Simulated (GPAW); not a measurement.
# X-ray absorption near the Cu K edge of CuPd: what the core hole does

CuPd in the cubic space group Pm3̄m, with a = 2.988 Å. The absorbing Cu atom has eight Pd at 2.59 Å and six Cu at 2.99 Å as nearest neighbours. The Cu K edge was computed with LDA in GPAW, from dipole transitions into the empty bands. Each line is drawn as a Gaussian of 1.55 eV full width that widens to 3.5 eV at 25 eV.

Both curves are for the same site and scaled to the same mean over the first 20 eV, so a change of the whole doesn't show. Each counts energy from its own Fermi level.

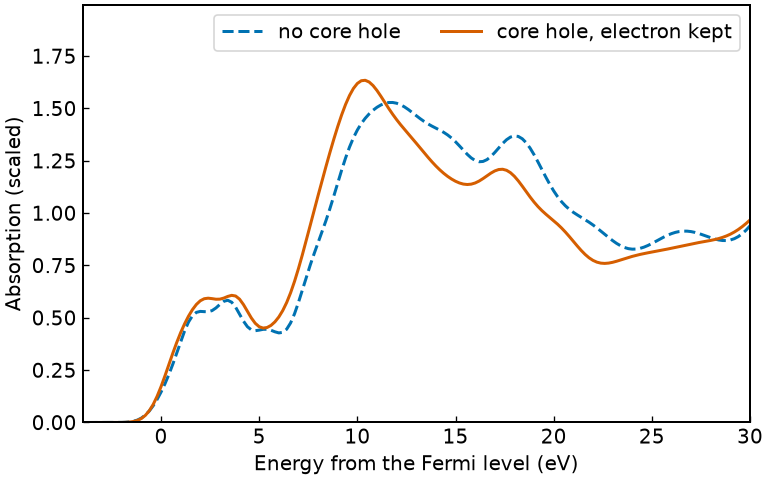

Point by point the curves differ by up to 17 % of the greatest height. Only 6.0 Å part a hole from its images, so a larger cell could change the shape somewhat.

Run times and hardware (GPAW, LDA, CuPd, cutoff 430 eV), all on 2 MPI ranks of Arm Neoverse V2, shared host:

| run | atoms | k-mesh | spectrum's k-mesh | empty bands | core hole | wall time |
| --- | --- | --- | --- | --- | --- | --- |
| SCF | 2 | 8×8×8 | – | – | – | 6.2 s |
| core-level spectrum | 2 | 11×11×11 | 9×9×9 | 24 | – | 14 s |
| core-level spectrum | 16 | 4×4×4 | 5×5×5 | 170 | XCH | 4.7 min |
